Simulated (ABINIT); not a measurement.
# BP: how lattice vibrations change the gap

BP, cubic, space group F4̄3m (No. 216); a = 4.538 Å. The shift comes from the electron–phonon self-energy, computed by ABINIT with LDA and summed on 24 × 24 × 24 phonon wavevectors, taken at the Kohn–Sham energies.

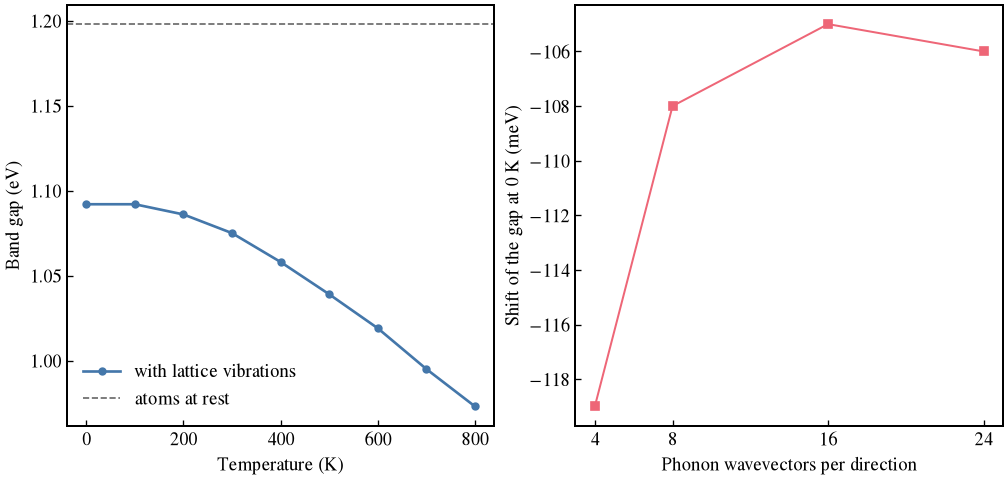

Even at 0 K the zero-point motion lowers the gap by 106 meV. At 300 K the shift is −123 meV. On the right the shift at 0 K settles as the mesh of phonon wavevectors grows, from −119 meV on the coarsest to −106 meV on the finest. Thermal expansion is left out, and the gap of the resting crystal, 1.20 eV, is that of LDA, which is too small as a rule.

Wall times in the study that this comes from, which may hold more runs than are used here (ABINIT, LDA, BP, 2 atoms, cutoff 38 Ha, q-mesh 4×4×4), all on 4 MPI ranks of Arm Neoverse V1, shared host:

| run | k-mesh | dense mesh | wall time |
| --- | --- | --- | --- |
| phonons and first-order potentials by linear response | 8×8×8 | – | 14 min |
| electron-phonon self-energy | 24×24×24 | 24×24×24 | 2.5 min |

Each time is that of one step. Some steps read the files of earlier runs, which need not all be listed here.
